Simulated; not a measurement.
System: BiPbIO₂, space group I4mm (No. 107).

Input of the run:
```
crystal:
  lattice:
    - [-2.0083571558, 2.0083571558, 6.8411714457]
    - [2.0083571558, -2.0083571558, 6.8411714457]
    - [2.0083571558, 2.0083571558, -6.8411714457]
  atoms:
    - { symbol: Bi, position: [0.3345210853, 0.3345210853, 0.0] }
    - { symbol: Pb, position: [0.6601925372, 0.6601925372, 0.0] }
    - { symbol: I, position: [0.9920292887, 0.9920292887, 0.0] }
    - { symbol: O, position: [0.7566280444, 0.2566280444, 0.5] }
    - { symbol: O, position: [0.2566280444, 0.7566280444, 0.5] }
kpoints:
  mp_grid: { grid: [8, 8, 8] }
hamiltonian:
  xc: pbe
scf:
  occupations: { method: fixed }
dielectric: {}
```

Command:
```bash
dft run input.yaml --threads 2 --pin off --max-ram 29491MiB --backend cpu --events-out ev --progress --plain --runs-dir out
```

Method: Born effective charges by linear response at the zone centre, in units of the proton charge, Cartesian axes of the given cell; DFT, PBE, plane waves, PAW. Level: PBE, no spin polarisation.

- periodic directions: 3
- potentials: PAW
- wave cutoff: 420 eV
- k mesh: 8×8×8

Describe the result: the mean Born effective charge of each atom. The cases: Bi; Pb; I; O 1; O 2.

The largest in size is that of Bi, 4.87 e, and the charges add up to 0.00 e. Bi is the most anisotropic: its diagonal components run from 3.44 to 5.58 e.

```csv
atom,mean Born effective charge (e),Born charge xx (e),Born charge zz (e)
Bi,4.87,5.583,3.441
Pb,3.45,3.350,3.647
I,-1.96,-1.931,-2.009
O 1,-3.18,-2.938,-2.540
O 2,-3.18,-4.064,-2.540
```

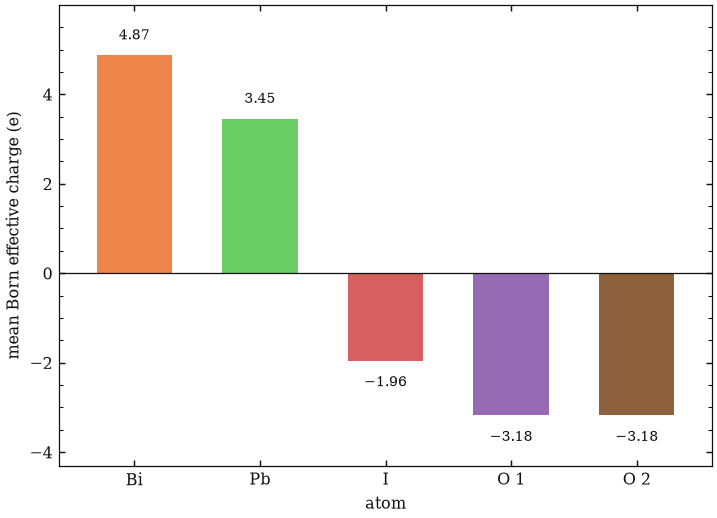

The run behind this (5 atoms in its input) took 4 min of wall time on 2 threads of AMD EPYC 7R13 (Zen 3), with a peak memory of 2.7 GiB. The host was shared, so the time is rough. The program was a development build.
